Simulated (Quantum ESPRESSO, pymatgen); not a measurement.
# Lattice constants of P: measured and computed

P (space group Cmce, No. 64), with a = 3.316 Å, b = 10.484 Å and c = 4.379 Å, as measured (doi:10.1021/ic062192q). The cell and the atoms were relaxed at zero pressure with five functionals in Quantum ESPRESSO.

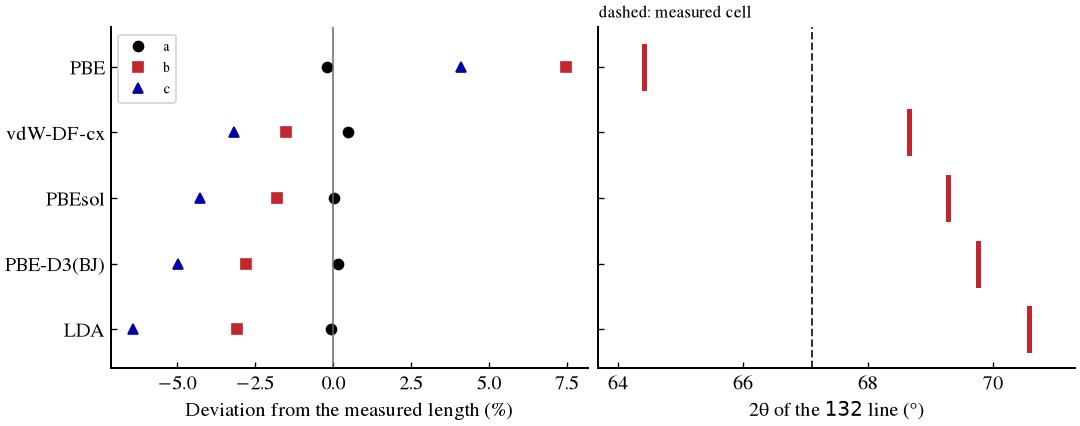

vdW-DF-cx comes closest to the measured volume (−4.2 %); LDA gives the smallest cell (−9.4 %) and PBE the largest (+11.6 %). LDA, PBEsol and PBE follow in their usual order: LDA binds most strongly, PBE least. The dispersion correction in PBE-D3(BJ) makes the cell's volume 17.1 % smaller than with PBE alone. In a powder pattern that matters: with Co Kα radiation (1.7903 Å) the (132) line stands at 67.12° for the measured cell and between 64.43° and 70.58° for the computed ones. The computed cells leave out thermal expansion and zero-point motion, which usually make a real cell slightly larger; it was measured at 293 K.

```
functional  a (Å)   b (Å)  c (Å)  volume (%)
  measured  3.316  10.484  4.379            
       LDA  3.314  10.159  4.097        −9.4
PBE-D3(BJ)  3.322  10.191  4.161        −7.5
    PBEsol  3.317  10.294  4.193        −6.0
 vdW-DF-cx  3.333  10.324  4.240        −4.2
       PBE  3.310  11.267  4.559       +11.6
```

What the underlying runs cost (P), on shared hosts:

| program | run | level | atoms | k-mesh | cutoff | hardware | wall time |
| --- | --- | --- | --- | --- | --- | --- | --- |
| pymatgen | X-ray powder pattern | – | – | – | – | 4 threads of Arm Neoverse V1 | 1.9 s |
| Quantum ESPRESSO's pw.x | cell relaxation | PBE | 4 | 10×10×8 | 544.2 eV | 4 MPI ranks of Arm Neoverse V1 | 9.7 min |
| Quantum ESPRESSO's pw.x | cell relaxation | PBEsol | 4 | 10×10×8 | 544.2 eV | 4 MPI ranks of Arm Neoverse V1 | 6.9 min |
| Quantum ESPRESSO's pw.x | cell relaxation | LDA | 4 | 10×10×8 | 544.2 eV | 4 MPI ranks of Arm Neoverse V1 | 8.8 min |
| Quantum ESPRESSO's pw.x | cell relaxation | PBE-D3(BJ) | 4 | 10×10×8 | 544.2 eV | 4 MPI ranks of Arm Neoverse V1 | 8.8 min |
| Quantum ESPRESSO's pw.x | cell relaxation | vdW-DF-cx | 4 | 10×10×8 | 544.2 eV | 4 MPI ranks of Arm Neoverse V1 | 8.7 min |

[This study's Quantum ESPRESSO runs used version 7.5.]
